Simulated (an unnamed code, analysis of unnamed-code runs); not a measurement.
# Vibrations at H_i in LiBr (Fm-3m)

Which modes are local to H_i in LiBr (Fm-3m), and how do they shift with mass?

Program: the unnamed code. Level of theory: plane-wave PAW DFT, PBE; finite-displacement force constants among the atoms nearest to a defect, the others at rest. Results are calculated unless marked as measured.

## 1. The starting structure

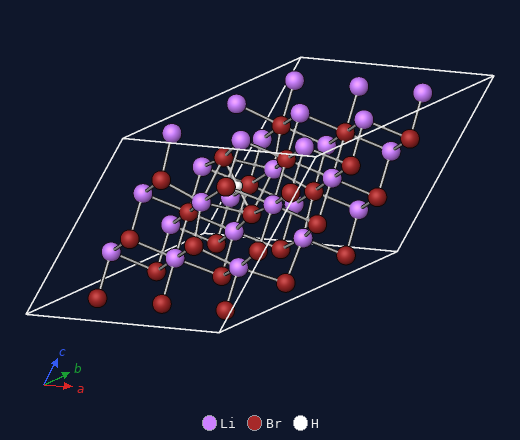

The starting structure, seen from a free direction (lithium purple, bromine red, hydrogen white).

The cell holds 55 atoms: 27 Li, 27 Br and 1 H. Cell: a = 11.686 Å, b = 11.686 Å, c = 11.686 Å, α = 60.0°, β = 60.0°, γ = 60.0°. It derives from LiBr (space group Fm-3m). Nearest the centre at fractional (0.417, 0.583, 0.583): Br28 at 1.22 Å, H55 at 1.35 Å, Li35 at 1.71 Å, Br12 at 2.82 Å, Br30 at 3.09 Å, Br16 at 3.10 Å, Br34 at 3.15 Å, Li47 at 3.18 Å. The cell carries charge +1.

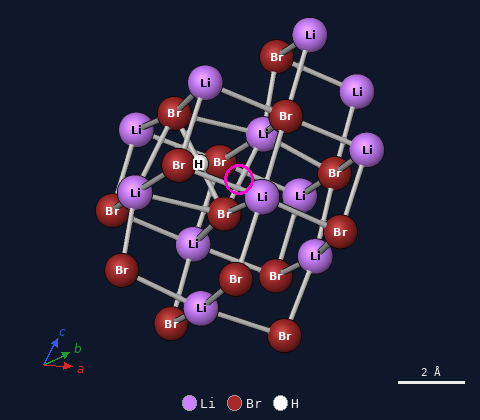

The atoms within 5 Å of the centre. A ring marks the centre wherever it is empty.

The cell's shortest repeat is 11.7 Å.

## 2. Vibrational modes, charge +1

Forces under small displacements give the force constants. A mode that lives on the defect needs only the atoms around it, at up to six displacements each.

The 9 atoms nearest to the defect's starting centre are displaced in turn, the others stay at rest.

phon.qp1/input.yaml reads:

```yaml
crystal:
  lattice:
    - [0.0, 8.26332067, 8.26332067]
    - [8.26332067, 0.0, 8.26332067]
    - [8.26332067, 8.26332067, 0.0]
  atoms:
    - { symbol: Li, position: [0.00205414537, 0.00200166988, -0.00278521565] }
    - { symbol: Br, position: [0.1661756825, 0.17311840317, 0.15918050793] }
    - { symbol: Li, position: [0.00356347532, 0.00085343201, 0.33363446601] }
    - { symbol: Br, position: [0.16661838794, 0.16997497568, 0.49654375073] }
    - { symbol: Li, position: [-0.00135103156, 0.00576277784, 0.66213810854] }
    - { symbol: Br, position: [0.1650181273, 0.16495670379, 0.83426380239] }
    - { symbol: Li, position: [-0.01093866024, 0.32076125093, 0.01024013699] }
    - { symbol: Br, position: [0.16616843006, 0.50469209991, 0.15916668628] }
    - { symbol: Li, position: [0.00050476436, 0.33607009832, 0.33051651414] }
    - { symbol: Br, position: [0.16783380716, 0.49905556967, 0.49753007658] }
    - { symbol: Li, position: [-0.00134124009, 0.33660314239, 0.66211137413] }
    - { symbol: Br, position: [0.18928931177, 0.50187069172, 0.80996191611] }
    - { symbol: Li, position: [-0.010819346, 0.68316960813, 0.01011919733] }
    - { symbol: Br, position: [0.16831012136, 0.8346389923, 0.16556984215] }
    - { symbol: Li, position: [0.00362849161, 0.66515636325, 0.33360170535] }
    - { symbol: Br, position: [0.1678263007, 0.8387476821, 0.49748898818] }
    - { symbol: Li, position: [-0.00528867749, 0.67575941348, 0.65687529467] }
    - { symbol: Br, position: [0.16511173442, 0.83892544643, 0.83418751431] }
    - { symbol: Li, position: [0.33718750491, -0.00192026142, 0.00061833928] }
    - { symbol: Br, position: [0.5007625382, 0.16937357049, 0.16368812487] }
    - { symbol: Li, position: [0.33213514822, 0.00590495599, 0.32856084648] }
    - { symbol: Br, position: [0.50417800786, 0.16498750862, 0.49511919902] }
    - { symbol: Li, position: [0.33445863643, 0.00191573601, 0.66483266319] }
    - { symbol: Br, position: [0.50177056058, 0.16510635806, 0.83146429528] }
    - { symbol: Li, position: [0.34243769096, 0.32805820853, 0.00457195456] }
    - { symbol: Br, position: [0.50308927875, 0.49931621118, 0.16987568789] }
    - { symbol: Li, position: [0.33210281307, 0.33656308665, 0.32862449336] }
    - { symbol: Br, position: [0.48097780893, 0.50196050707, 0.51830270334] }
    - { symbol: Li, position: [0.3345138107, 0.29892836833, 0.664766532] }
    - { symbol: Br, position: [0.50179247311, 0.50477145391, 0.83148436624] }
    - { symbol: Li, position: [0.33715845913, 0.66725385648, 0.00064394955] }
    - { symbol: Br, position: [0.50312893479, 0.83092109053, 0.16981564132] }
    - { symbol: Li, position: [0.32675124099, 0.67602916404, 0.32447842231] }
    - { symbol: Br, position: [0.50425667125, 0.83891581945, 0.49505064753] }
    - { symbol: Li, position: [0.3346452941, 0.70493223692, 0.66466576014] }
    - { symbol: Br, position: [0.502742252, 0.83385035963, 0.83268511706] }
    - { symbol: Li, position: [0.66567508911, 0.00308623311, -0.00432565213] }
    - { symbol: Br, position: [0.83444035431, 0.16338056505, 0.16484701308] }
    - { symbol: Li, position: [0.66700121241, 0.00195920452, 0.33229852875] }
    - { symbol: Br, position: [0.82942134658, 0.17298817368, 0.49619186571] }
    - { symbol: Li, position: [0.67067523496, -0.0020161877, 0.66719406915] }
    - { symbol: Br, position: [0.83372320268, 0.16923587068, 0.83096943595] }
    - { symbol: Li, position: [0.66564520087, 0.33877671931, -0.00426111381] }
    - { symbol: Br, position: [0.83450609054, 0.50194649847, 0.16477658493] }
    - { symbol: Li, position: [0.67966047672, 0.32103615749, 0.31962404393] }
    - { symbol: Br, position: [0.82948122741, 0.50457783918, 0.49615911379] }
    - { symbol: Li, position: [0.67482949555, 0.3279578067, 0.67250847942] }
    - { symbol: Br, position: [0.84009499978, 0.49919672842, 0.83312007023] }
    - { symbol: Li, position: [0.66874844188, 0.66782420515, -0.00119881119] }
    - { symbol: Br, position: [0.83450879693, 0.8405503558, 0.16478338378] }
    - { symbol: Li, position: [0.6797401287, 0.68292153749, 0.31955615371] }
    - { symbol: Br, position: [0.83560609378, 0.83453066057, 0.49853747942] }
    - { symbol: Li, position: [0.67076566052, 0.66728595487, 0.66715270409] }
    - { symbol: Br, position: [0.84013761782, 0.83073772766, 0.83311386838] }
    - { symbol: H, position: [0.33512994819, 0.5020070184, 0.66413193526] }
  host:
    repeats: [3, 3, 3]
    atoms:
      - { symbol: Li, position: [0.0, 0.0, 0.0] }
      - { symbol: Br, position: [0.5, 0.5, 0.5] }
total_charge: 1
basis:
  ecutwfc: 420
  xc_grid: 2
hamiltonian:
  xc: pbe
kpoints:
  mp_grid: { grid: [1, 1, 1] }
scf:
  occupations: { method: fermi_dirac, width: 0.01 }
  max_iter: 100
output: {}
checkpoint:
  read: "../qp1.relax_smeared.run"
  write: "../phon.qp1.run"
  compress: false
  write_wavefunctions: false
  write_every: 100000
phonons:
  supercell: [1, 1, 1]
  displaced_sites: [11, 15, 27, 29, 32, 33, 34, 46, 54]
```

On the command line:

```console
$ dft run input.yaml --threads 4 --pin off --max-ram 7536MiB --backend cpu --events-out ev --progress --plain --runs-dir out
```

Numbers of over 12 decimals in the logs are rounded to 6 here.

Output:

```text
[... repeated set-up lines and file paths are left out, and long positions are rounded to six places ...]
Engine: dft, aarch64-unknown-linux-gnu
Pseudopotentials: kind: paw
Pseudopotential: Li, paw, valence charge 3, recommended cutoff 420 eV (normal), Li.paw
Pseudopotential: Br, paw, valence charge 7, recommended cutoff 420 eV (normal), Br.paw
Pseudopotential: H, paw, valence charge 1, recommended cutoff 420 eV (normal), H.paw
Functional definition: PBE
  parameter kappa = 0.804
  parameter beta = 0.066725
  exchange = pbe_x(kappa = kappa, mu = beta*pi^2/3)
  correlation = pbe_c(beta = beta)
Crystal: 55 atoms, lattice volume = 1128.480 Å³
Basis set: ecut = 420 eV, 22123 PW (Γ), exchange–correlation on 160×160×160 points (8 copies of the dense FFT grid, shifted against one another)
Bands: 190, of which v1, the nominal top of the filled ones, is band 135 counted from 1 (134 counted from 0)
Symmetry: 1 space group operations
k-points: 1
Non-local potential: Li, projectors of the file, l = 0: 3, l = 1: 2, l = 2: 1
Non-local potential: Br, projectors of the file, l = 0: 2, l = 1: 2, l = 2: 2
Non-local potential: H, projectors of the file, l = 0: 2, l = 1: 1
PAW form: soft (Blöchl's): semilocal exchange-correlation on the pseudo side does not see the compensation charge
PAW one-centre angular grid: Li, 110 points (default); XC on 64 Gauss nodes
PAW one-centre angular grid: Br, 110 points (default); XC on 64 Gauss nodes
PAW one-centre angular grid: H, 110 points (default); XC on 64 Gauss nodes
Initial density: read from a saved state, or passed on in memory by an earlier SCF of this step, an earlier step, the calling program or the single point that the run made first
Initial wavefunctions: those read from a saved state, or passed on in memory by an earlier step or the calling program
Functional: x = pbe(κ = 0.804, μ = 0.219515), c = pbe(β = 0.066725)
iter 1 solved again at ethr=1.56e-11 eV; its pass at ethr=3.10e-3 eV (dr2=4.22e-8 eV) is discarded
SCF iter   1: F=—  HF=-80772.489852 eV  |F-HF|=—  |Δ(HF+E_count)|=         —  Δρ=1.93e-6  dr2=4.19e-8  ethr=1.56e-11  ⟨swp⟩=1.0  Hψ=529  notcnv=0
preconditioner: auto → Resta (q_TF=auto, 2.150 Å⁻¹)  ε∞=2.9  [insulator: Δε(μ)=4.515 eV  Ē_g=11.680 eV  σ=0.010 eV  W_gap=1.00  n_scr=168 (ndim 8)  ℏωp=16.2 eV  f_vac=0.000  D(μ)=0.00/eV (n_scr^D=0)  ε∞_Penn≈2.9]
SCF iter   2: F=—  HF=-80772.489852 eV  |F-HF|=—  |Δ(HF+E_count)|=   2.48e-8  Δρ=1.13e-6  dr2=1.43e-8  ethr=1.55e-11  ⟨swp⟩=2.0  Hψ=232  notcnv=0
SCF iter   3: F=—  HF=-80772.489852 eV  |F-HF|=—  |Δ(HF+E_count)|=   1.95e-8  Δρ=2.32e-7  dr2=9.91e-10  ethr=5.28e-12  ⟨swp⟩=2.0  Hψ=311  notcnv=0
SCF iter   4: F=-80772.489852 eV  HF=-80772.489852 eV  |F-HF|=2.91e-11  |Δ(HF+E_count)|=   1.02e-9  Δρ=5.65e-8  dr2=3.01e-11  ethr=1.00e-12  ⟨swp⟩=4.0  Hψ=706  notcnv=0
SCF 1 converged in 4 iterations: F = -80772.489852 eV  dr2 = 3.01e-11
[...]
SCF 2 converged in 6 iterations: F = -80772.489847 eV  dr2 = 6.20e-12
[...]
SCF 3 converged in 8 iterations: F = -80772.489844 eV  dr2 = 5.81e-12
[...]
eigensolver tolerance schedule calibrated: the retry pair's looser diagonalisation under-reported the residual by θ = 0.71 (0.10/decade); [...]
[...]
SCF 4 converged in 7 iterations: F = -80772.489847 eV  dr2 = 4.12e-13
[...]
SCF 5 converged in 8 iterations: F = -80772.489844 eV  dr2 = 5.84e-12
[...]
SCF 6 converged in 7 iterations: F = -80772.489843 eV  dr2 = 3.96e-13
[...]
SCF 7 converged in 8 iterations: F = -80772.489848 eV  dr2 = 5.54e-12
[...]
SCF 8 converged in 7 iterations: F = -80772.489851 eV  dr2 = 5.90e-13
[...]
SCF 9 converged in 8 iterations: F = -80772.489824 eV  dr2 = 3.41e-12
[...]
SCF 10 converged in 7 iterations: F = -80772.489848 eV  dr2 = 9.83e-13
[...]
SCF 11 converged in 8 iterations: F = -80772.489846 eV  dr2 = 1.92e-12
[...]
SCF 12 converged in 7 iterations: F = -80772.489832 eV  dr2 = 7.18e-13
[...]
SCF 13 converged in 8 iterations: F = -80772.489844 eV  dr2 = 3.22e-12
[...]
SCF 14 converged in 7 iterations: F = -80772.489847 eV  dr2 = 7.51e-13
[...]
eigensolver tolerance schedule calibrated: the retry pair's looser diagonalisation under-reported the residual by θ = 0.71 (0.10/decade); [...]
[...]
eigensolver tolerance schedule calibrated: the retry pair's looser diagonalisation under-reported the residual by θ = 0.78 (0.11/decade); [...]
[...]
SCF 51 converged in 8 iterations: F = -80772.489851 eV  dr2 = 2.30e-12
[...]
SCF 52 converged in 7 iterations: F = -80772.489846 eV  dr2 = 8.16e-13
[...]
SCF 53 converged in 8 iterations: F = -80772.489850 eV  dr2 = 2.34e-12
[...]
SCF 54 converged in 7 iterations: F = -80772.489850 eV  dr2 = 7.54e-13
[...]
SCF 55 converged in 8 iterations: F = -80772.489848 eV  dr2 = 2.28e-12
SCF converged after 4 iterations
Free energy (F): -80772.489852 eV
Harris-Foulkes:  -80772.489852 eV  (|F-HF|=2.91e-11)
Internal energy: -80772.489852 eV  (E = F + TS)
E sigma→0 (E₀):  -80772.489852 eV
Fermi energy:    4.326970 eV
--- Per-component energies (eV) ---
  E_band       = -2761.467763
  E_kinetic    = 4216.711766
  E_local      = -8505.318231  (includes V_loc(G=0)·N_el)
  E_nonlocal   = 1002.220981
  E_hartree    = 2191.146728
  E_xc         = -7455.291686
  E_vxc        = -3200.396220  (∫ρ·V_xc dr)
  E_paw        = -61225.464312  (= ΣΔE_a)
  E_vpaw       = -656.978925  (= ΣTr[D̂ρ^β])
  E_aug_tail   = -0.000685  (compensation charges beyond the density's cutoff)
  E_ewald      = -10996.494413
  E_smearing   = -0.000000  (= −TS)
  E_closure    = 0.000000  (closes the sum)
  E_deformation_potential = 10.549245  (in the stress; not in F)
  Σ components = -80772.489852   (vs F -80772.489852, Δ=0.00e0)
--- Forces (eV/Å), atoms counted from 1 ---
  atom   1  Li    -0.00044893     0.00007301    -0.00023956
  atom   2  Br     0.00111600    -0.00051334     0.00082577
  [... 9 atoms left out ...]
  atom  12  Br     0.00531460     0.00049088    -0.00240956
  [... 3 atoms left out ...]
  atom  16  Br     0.00078669     0.00056725    -0.00114451
  [... 11 atoms left out ...]
  atom  28  Br    -0.00169188     0.00024833     0.00350925
  [... 1 atom left out ...]
  atom  30  Br     0.00037580    -0.00083927    -0.00133172
  [... 2 atoms left out ...]
  atom  33  Li    -0.00085742     0.00088451     0.00035615
  atom  34  Br     0.00137872    -0.00009583    -0.00113879
  atom  35  Li    -0.00191692    -0.00005159    -0.00111554
  [... 11 atoms left out ...]
  atom  47  Li    -0.00072884    -0.00080996     0.00028254
  [... 3 atoms left out ...]
  atom  51  Li     0.00032343    -0.00004837     0.00096215
  [... 3 atoms left out ...]
  atom  55  H     -0.00196673     0.00007671    -0.00101067
  max |Σ_I F_I| component: 9.76e-6 eV/Å
--- Band table (eV) ---
  k-point 0: bands = ["-42.4497", "-42.4481", "-42.4181", "-42.4180", [... 182 left out ...] "11.1724", "11.2362", "11.2428", "11.2472"]
--- Phonons: 54 displaced members + reference (amplitude 0.0025 Å, Σ member SCF iterations 404) ---
  symmetry images taken by strict's conditions (phonons.symmetry_images: auto; settled by no image being taken that strict refuses)
  force constants formed among 9 of 55 sites (Br 11, Br 15, Br 27, Br 29, Li 32, Br 33, Li 34, Li 46, H 54); the other 46 at rest. The modes move the named sites alone.
  the frequencies, the zero-point energy and the sums are of the block with the acoustic sum rule laid on its rows. Row sums over every site: 1.2e-4 eV/Å² at the most
  transpose residual: 1.3e-4 eV/Å²
  largest component of a force at the reference: 5.3e-3 eV/Å on a named site, 2.8e-3 eV/Å on a site at rest
  frequencies among the named sites at Γ of the cell (cm⁻¹): 39.45 56.57 59.60 60.04 65.22 69.49 74.69 81.60 86.19 86.70 89.58 92.25 92.76 102.72 125.38 186.08 189.59 195.51 205.77 207.05 218.53 228.52 266.40 275.93 644.34 766.24 984.78
  unstable modes among the named sites: 0
  frequencies as built, with no sum rule (cm⁻¹): 39.45 56.57 59.60 60.04 65.22 69.49 74.68 81.60 86.19 86.70 89.58 92.25 92.75 102.72 125.37 186.08 189.58 195.51 205.77 207.05 218.52 228.51 266.40 275.93 644.34 766.25 984.77
  zero-point energy: 0.344118 eV/cell   skipped modes (ω ≤ 0): 0
  not written: the harmonic force-constant file, the file of eigenvectors (these modes' are written with the force constants), the density of states and the dispersion, which are of every site
```

Elapsed: 3.6 min, on 4 threads of Arm Neoverse V2, shared host; peak memory 1.1 GiB; 14 min of CPU time.

Frequencies (cm⁻¹): 39, 57, 60, 60, 65, 69, 75, 82, 86, 87, 90, 92, 93, 103, 125, 186, 190, 196, 206, 207, 219, 229, 266, 276, 644, 766, 985.

The highest modes, neighbours within 0.3 cm⁻¹ together, with the atoms that hold the largest share of the mass-weighted motion:

```
mode (cm⁻¹)  modes   mostly on  share
        985      1         H55   0.98
        766      1         H55   0.99
        644      1         H55   0.99
        276      1        Li35   0.85
        266      1        Li35   0.97
        229      1  3 Li atoms   0.98
        219      1  2 Li atoms   0.99
        207      1  3 Li atoms   1.00
        206      1  2 Br atoms   0.97
        196      1  2 Li atoms   1.00
        190      1  2 Li atoms   0.97
        186      1  2 Li atoms   0.99
```

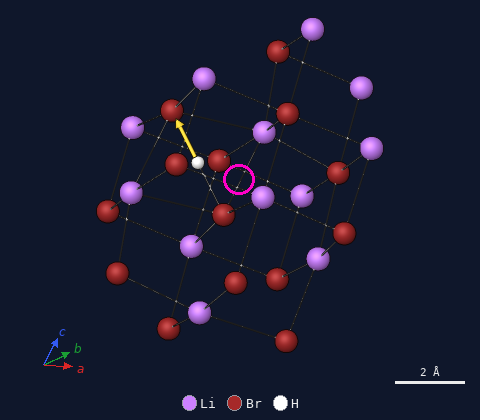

Displacements in the mode at 985 cm⁻¹; arrows are exaggerated. A ring marks the centre wherever it is empty.

The same force constants with one atom's mass changed (harmonic; one of equivalent atoms and modes; a selection: the three modes with most weight on each atom were tried, and rows pass where the shift fits the atom's share). 0.113 u is the muon, whose zero-point motion makes the harmonic value poor.

```
atom  mass (u)  new mass (u)  mode (cm⁻¹)  with the new mass (cm⁻¹)  old over new
 H55     1.008         0.113          985                      2907         0.339
 H55     1.008         0.113          766                      2275         0.337
 H55     1.008         0.113          644                      1914         0.337
 H55     1.008         2.014          985                       705         1.397
 H55     1.008         2.014          766                       545         1.406
 H55     1.008         2.014          644                       458         1.407
 H55     1.008         3.016          985                       583         1.688
 H55     1.008         3.016          766                       448         1.709
 H55     1.008         3.016          644                       376         1.714
Li35     6.940         6.015          276                       294         0.939
Li35     6.940         6.015          266                       286         0.933
Li35     6.940         6.015          125                       133         0.945
```

## 3. Results

```yaml
atoms_displaced: 9
highest_modes: 985, 766, 644, 276 cm⁻¹
highest_mode_lies_on: H55, share 0.98
```

**Reading.** The highest mode among the displaced atoms lies at 985 cm⁻¹, with a share of 0.98 on H55. More than 3 % above the host's highest zone-centre mode (321 cm⁻¹, from a linear-response run of the host's unit cell, which may be at another functional or a lower cutoff, so it is good to some per cent) lie 985 cm⁻¹ (H55), 766 cm⁻¹ (H55), 644 cm⁻¹ (H55). A mode above the host's spectrum can't spread into the crystal, and holding atoms can only lower the highest mode, so that one is local unless the host has higher modes off the zone centre. In the relaxed cell the nearest neighbours of H55 are Br12 at 1.70 Å, Br28 at 1.70 Å and Li35 at 2.37 Å. Deuterium moves the 985 cm⁻¹ mode to 705 cm⁻¹, a ratio of 1.397 against √2 = 1.414 for a hydrogen on a fixed wall. Limits: harmonic modes at zero temperature, the far atoms held, one cell of 55 atoms sampled at the zone centre, and PBE's own bond lengths, which move frequencies by a few per cent.

[Logs are printed without paths, hosts, clocks, repeated set-up lines and the standing remarks that a program may print on its own settings, such as how far it seeks lower states.]

[Hosts, paths, dates, database ids (printed as entryN), source tags and the programs' standing remarks are cut or masked in the printed files.]

[For some hosts the program warned that the k-mesh of the response run may be too coarse for force constants and the static dielectric constant; such warnings are not shown here.]
